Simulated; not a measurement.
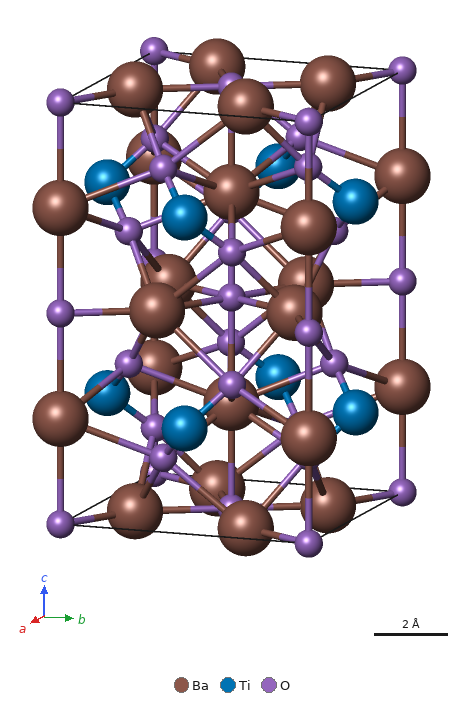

Fig. 1: The input geometry (ball-and-stick view of the cell 2 times as large as that of the calculation, set on its symmetry axes, seen slightly off an axis).

Run report: Ba3TiO5, field-gradient calculation (part 1 of 2)

Ba3TiO5 (I4/mcm, 18 atoms in the cell), computed with DFT, PBE, plane waves, PAW, no spin polarisation.

The structure derives from a Materials Project entry. Figures and captions count atoms from 1; the log counts them from 0 in places.

### What the program printed
```
Ba: output.efg is read without spin–orbit coupling, which moves field gradients at and beside such atoms by some per cent and up to a factor of two; PAW files take it under magnetization.noncollinear and magnetization.spin_orbit
Engine: dft, x86_64-unknown-linux-gnu
Pseudopotentials: kind: paw
Pseudopotential: Ba, paw, valence charge 10, recommended cutoff 420 eV (normal), Ba.paw
Pseudopotential: Ti, paw, valence charge 12, recommended cutoff 420 eV (normal), Ti.paw
Pseudopotential: O, paw, valence charge 6, recommended cutoff 420 eV (normal), O.paw
Functional definition: PBE
  parameter kappa = 0.804
  parameter beta = 0.06672455060314922
  exchange = pbe_x(kappa = kappa, mu = beta*pi^2/3)
  correlation = pbe_c(beta = beta)
Crystal: 18 atoms, lattice volume = 322.915 Å³
Basis set: ecut = 420 eV, 6339 PW (Γ), exchange–correlation on 108×108×108 points (8 copies of the dense FFT grid, shifted against one another)
Bands: 90, of which v1, the nominal top of the filled ones, is band 72 counted from 1 (71 counted from 0)
Symmetry: 16 space group operations
Space group: I4/mcm (ITA 140), of the structure as read, at distance tolerance 6.9e-5 Å
k-points: 13 of 64
Non-local potential: Ba, projectors of the file, l = 0: 3, l = 1: 2, l = 2: 2, l = 3: 2
Non-local potential: Ti, projectors of the file, l = 0: 3, l = 1: 2, l = 2: 3, l = 3: 1
Non-local potential: O, projectors of the file, l = 0: 2, l = 1: 2, l = 2: 1
PAW form: soft (Blöchl's): semilocal exchange-correlation on the pseudo side does not see the compensation charge
PAW one-centre angular grid: Ba, 194 points (default); XC on 64 Gauss nodes
PAW one-centre angular grid: Ti, 590 points (default); XC on 64 Gauss nodes
PAW one-centre angular grid: O, 110 points (default); XC on 64 Gauss nodes
Initial density: superposition of atomic densities (chi_scale 0, normalization cell)
Initial wavefunctions: pseudopotential atomic-orbital guess
Functional: x = pbe(κ = 0.804, μ = 0.2195149727645171), c = pbe(β = 0.06672455060314922)
SCF iter   1: F=—  HF=-46419.353706 eV  |F-HF|=—  |Δ(HF+E_count)|=         —  Δρ=1.48e-1  dr2=8.46e1  ethr=3.10e-3  ⟨swp⟩=7.5  Hψ=5507  notcnv=0  defer=11
preconditioner: auto → Resta (q_TF=auto, 2.385 Å⁻¹)  ε∞=3.4  [insulator: Δε(μ)=6.554 eV  Ē_g=14.957 eV  σ=0.020 eV  W_gap=1.00  n_scr=60 (ndim 8)  ℏωp=23.4 eV  f_vac=0.000  D(μ)=0.00/eV (n_scr^D=0)  ε∞_Penn≈3.4]
SCF iter   2: F=—  HF=-46399.870016 eV  |F-HF|=—  |Δ(HF+E_count)|=    1.95e1  Δρ=4.31e-2  dr2=5.94e0  ethr=3.10e-3  ⟨swp⟩=3.8  Hψ=2476  notcnv=0  defer=153
SCF iter   3: F=—  HF=-46398.738414 eV  |F-HF|=—  |Δ(HF+E_count)|=    1.13e0  Δρ=1.87e-2  dr2=1.05e0  ethr=3.10e-3  ⟨swp⟩=3.3  Hψ=1865  notcnv=0  defer=159
SCF iter   4: F=—  HF=-46398.620241 eV  |F-HF|=—  |Δ(HF+E_count)|=   1.18e-1  Δρ=6.42e-3  dr2=1.14e-1  ethr=7.28e-4  ⟨swp⟩=3.9  Hψ=2096  notcnv=0  defer=160
SCF iter   5: F=—  HF=-46398.623946 eV  |F-HF|=—  |Δ(HF+E_count)|=   3.71e-3  Δρ=1.76e-3  dr2=1.14e-2  ethr=7.88e-5  ⟨swp⟩=3.1  Hψ=1797  notcnv=0  defer=160
SCF iter   6: F=—  HF=-46398.629284 eV  |F-HF|=—  |Δ(HF+E_count)|=   5.34e-3  Δρ=3.70e-4  dr2=4.43e-4  ethr=7.90e-6  ⟨swp⟩=2.5  Hψ=2249  notcnv=0  defer=161
SCF iter   7: F=—  HF=-46398.629847 eV  |F-HF|=—  |Δ(HF+E_count)|=   5.64e-4  Δρ=6.71e-5  dr2=1.42e-5  ethr=3.08e-7  ⟨swp⟩=2.0  Hψ=1895  notcnv=0  defer=161
SCF iter   8: F=—  HF=-46398.629607 eV  |F-HF|=—  |Δ(HF+E_count)|=   2.40e-4  Δρ=1.25e-5  dr2=5.87e-7  ethr=9.84e-9  ⟨swp⟩=2.0  Hψ=1960  notcnv=0  defer=161
SCF iter   9: F=-46398.629607 eV  HF=-46398.629607 eV  |F-HF|=6.46e-9  |Δ(HF+E_count)|=   4.81e-7  Δρ=2.48e-6  dr2=2.29e-8  ethr=6.94e-11  ⟨swp⟩=20.5  Hψ=11054  notcnv=0
SCF 1 converged in 9 iterations: F = -46398.629607 eV  dr2 = 2.29e-8
  greatest PAW one-centre occupation: 0.999 electrons in one spin orbital (limit 2), on the Ti atom at site 7 (counted from 0), in its partial waves of l = 0
SCF converged after 9 iterations
Free energy (F): -46398.629607 eV
Harris-Foulkes:  -46398.629607 eV  (|F-HF|=6.46e-9)
Internal energy: -46398.629607 eV  (E = F + TS)
E sigma→0 (E₀):  -46398.629607 eV
Fermi energy:    10.272389 eV
--- Per-component energies (eV) ---
  E_band       = -521.313036
  E_kinetic    = 3316.883584
  E_local      = -7640.902910  (includes V_loc(G=0)·N_el)
  E_nonlocal   = 829.513773
  E_hartree    = 2948.582870
  E_xc         = -1955.482072
  E_vxc        = -2017.446952  (∫ρ·V_xc dr)
  E_paw        = -35025.618142  (= ΣΔE_a)
  E_vpaw       = -906.561568  (= ΣTr[D̂ρ^β])
  E_aug_tail   = 0.024070  (compensation charges beyond the density's cutoff)
  E_ewald      = -8871.630782
  E_smearing   = -0.000000  (= −TS)
  E_closure    = 0.000000  (closes the sum)
  Σ components = -46398.629607   (vs F -46398.629607, Δ=0.00e0)
--- Forces (eV/Å), atoms counted from 1 ---
  atom   1  Ba    -0.00000000    -0.00000000     0.00000000
  atom   2  Ba    -0.00000000     0.00000000     0.00000000
  atom   3  Ba     0.11642233     0.11642233     0.00000000
  atom   4  Ba    -0.11642233    -0.11642233    -0.00000000
  atom   5  Ba    -0.11642233     0.11642233     0.00000000
  atom   6  Ba     0.11642233    -0.11642233     0.00000000
  atom   7  Ti     0.00000000     0.00000000     0.00000000
  atom   8  Ti    -0.00000000     0.00000000     0.00000000
  atom   9  O      0.06993433     0.06993433    -0.09142915
  atom  10  O     -0.06993433    -0.06993433     0.09142915
  atom  11  O     -0.06993433    -0.06993433    -0.09142915
  atom  12  O     -0.06993433     0.06993433    -0.09142915
  atom  13  O     -0.06993433     0.06993433     0.09142915
  atom  14  O      0.06993433     0.06993433     0.09142915
  atom  15  O      0.06993433    -0.06993433     0.09142915
  atom  16  O      0.06993433    -0.06993433    -0.09142915
  atom  17  O     -0.00000000     0.00000000    -0.00000000
  atom  18  O     -0.00000000    -0.00000000    -0.00000000
  max |Σ_I F_I| component: 4.16e-17 eV/Å
--- Stress (GPa, compression-positive) ---
        0.305726       0.000000       0.000000
        0.000000       0.305726       0.000000
        0.000000      -0.000000       0.393050
  P = ⅓ Tr σ = 0.3348 GPa (3.348 kbar)
--- PAW observables at the nuclei: V_zz in 10²¹ V/m², potentials from the cell's mean, atoms counted from 1 ---
  atom   1  Ba V_zz =    -5.082901   η = 0.0000   by run symmetry: allowed   C_q = -29.0053 MHz
            electrostatic potential = -9624.373931 V   contact ρ = none
  atom   2  Ba V_zz =    -5.082901   η = 0.0000   by run symmetry: allowed   C_q = -29.0053 MHz
            electrostatic potential = -9624.373931 V   contact ρ = none
  atom   3  Ba V_zz =   -13.261129   η = 0.1115   by run symmetry: allowed   C_q = -75.6740 MHz
            electrostatic potential = -9625.250364 V   contact ρ = none
  atom   4  Ba V_zz =   -13.261129   η = 0.1115   by run symmetry: allowed   C_q = -75.6740 MHz
            electrostatic potential = -9625.250364 V   contact ρ = none
  atom   5  Ba V_zz =   -13.261129   η = 0.1115   by run symmetry: allowed   C_q = -75.6740 MHz
            electrostatic potential = -9625.250364 V   contact ρ = none
  atom   6  Ba V_zz =   -13.261129   η = 0.1115   by run symmetry: allowed   C_q = -75.6740 MHz
            electrostatic potential = -9625.250364 V   contact ρ = none
  atom   7  Ti V_zz =    -2.488693   η = 0.0000   by run symmetry: allowed   C_q = -14.8636 MHz
            electrostatic potential = -2529.850664 V   contact ρ = none
  atom   8  Ti V_zz =    -2.488693   η = 0.0000   by run symmetry: allowed   C_q = -14.8636 MHz
            electrostatic potential = -2529.850664 V   contact ρ = none
  atom   9  O  V_zz =    -1.325172   η = 0.7526   by run symmetry: allowed   C_q = +0.8196 MHz
            electrostatic potential = -626.071352 V   contact ρ = none
  atom  10  O  V_zz =    -1.325172   η = 0.7526   by run symmetry: allowed   C_q = +0.8196 MHz
            electrostatic potential = -626.071352 V   contact ρ = none
  atom  11  O  V_zz =    -1.325172   η = 0.7526   by run symmetry: allowed   C_q = +0.8196 MHz
            electrostatic potential = -626.071352 V   contact ρ = none
  atom  12  O  V_zz =    -1.325172   η = 0.7526   by run symmetry: allowed   C_q = +0.8196 MHz
            electrostatic potential = -626.071352 V   contact ρ = none
  atom  13  O  V_zz =    -1.325172   η = 0.7526   by run symmetry: allowed   C_q = +0.8196 MHz
            electrostatic potential = -626.071352 V   contact ρ = none
  atom  14  O  V_zz =    -1.325172   η = 0.7526   by run symmetry: allowed   C_q = +0.8196 MHz
            electrostatic potential = -626.071352 V   contact ρ = none
  atom  15  O  V_zz =    -1.325172   η = 0.7526   by run symmetry: allowed   C_q = +0.8196 MHz
            electrostatic potential = -626.071352 V   contact ρ = none
  atom  16  O  V_zz =    -1.325172   η = 0.7526   by run symmetry: allowed   C_q = +0.8196 MHz
            electrostatic potential = -626.071352 V   contact ρ = none
  atom  17  O  V_zz =    +2.414795   η = 0.0000   by run symmetry: allowed   C_q = -1.4936 MHz
            electrostatic potential = -627.551337 V   contact ρ = none
  atom  18  O  V_zz =    +2.414795   η = 0.0000   by run symmetry: allowed   C_q = -1.4936 MHz
            electrostatic potential = -627.551337 V   contact ρ = none
--- Band table (eV; the first three rows and the last of 13) ---
  k-point 0: bands = ["-47.1541", "-47.1540", "-23.6188", "-23.6186", "-23.5987", "-23.5987", "-23.5978", "-23.5978", "-17.6336", "-17.6103", "-17.1301", "-16.9622", "-16.9622", "-16.9289", "-8.1067", "-8.0856", "-7.9266", "-7.8808", "-7.8808", "-7.8473", "-7.7761", "-7.7761", "-6.6562", "-6.0858", "-2.9229", "-2.9229", "-2.8777", "-2.8765", "-2.8765", "-2.8449", "-2.5924", "-2.5064", "-2.5064", "-2.4325", "-2.2890", "-2.2311", "-2.2311", "-2.1028", "-1.7835", "-1.7835", "-1.6840", "-1.6163", "5.0470", "5.1419", "5.4585", "5.5541", "5.6477", "5.8535", "5.8535", "5.9434", "5.9434", "6.0151", "6.0786", "6.1333", "6.1556", "6.1643", "6.1643", "6.2198", "6.2198", "6.4897", "6.8991", "6.9514", "6.9514", "7.1925", "7.2218", "7.2218", "7.6585", "7.7254", "7.7254", "8.5469", "8.8433", "8.8433", "11.9882", "12.2167", "12.5058", "12.5127", "12.5153", "12.5153", "12.5577", "12.7400", "12.7400", "12.9004", "13.1936", "13.3159", "13.5330", "13.8391", "13.9320", "13.9320", "14.0511", "14.3847"]
  k-point 1: bands = ["-47.1541", "-47.1541", "-23.6189", "-23.6185", "-23.5989", "-23.5985", "-23.5982", "-23.5978", "-17.6264", "-17.6119", "-17.0931", "-17.0025", "-16.9660", "-16.9287", "-8.2035", "-8.1761", "-7.9002", "-7.8482", "-7.8197", "-7.7964", "-7.7822", "-7.7556", "-6.5280", "-6.2019", "-2.9589", "-2.9140", "-2.8910", "-2.8735", "-2.8079", "-2.7650", "-2.5868", "-2.5086", "-2.4019", "-2.3987", "-2.2900", "-2.2461", "-2.1302", "-2.1046", "-1.9840", "-1.8422", "-1.8023", "-1.6571", "5.1668", "5.3595", "5.4141", "5.4586", "5.5970", "5.7297", "5.7525", "5.7958", "5.8424", "5.9442", "6.0436", "6.1096", "6.1971", "6.2250", "6.2435", "6.3857", "6.4512", "6.6196", "6.7732", "6.8139", "7.0113", "7.0259", "7.2276", "7.2666", "7.7491", "7.7497", "8.2144", "8.2943", "8.4908", "8.7837", "11.9770", "12.3901", "12.3969", "12.4066", "12.6383", "12.6485", "12.8047", "12.9115", "13.0578", "13.1821", "13.3382", "13.4859", "13.6916", "13.7366", "13.8180", "14.1236", "14.3434", "14.4033"]
```

Time and hardware: the run behind this (18 atoms in its input) took 43 s of wall time on one thread of Intel Xeon Platinum 8259CL (Skylake/Cascade Lake), with a peak memory of 0.78 GiB. Launch command: `dft run input.yaml --threads 1 --pin off --max-ram 3072MiB --backend cpu --events-out ev --progress --plain --runs-dir out`. The host was shared with other jobs. The program was a development build.
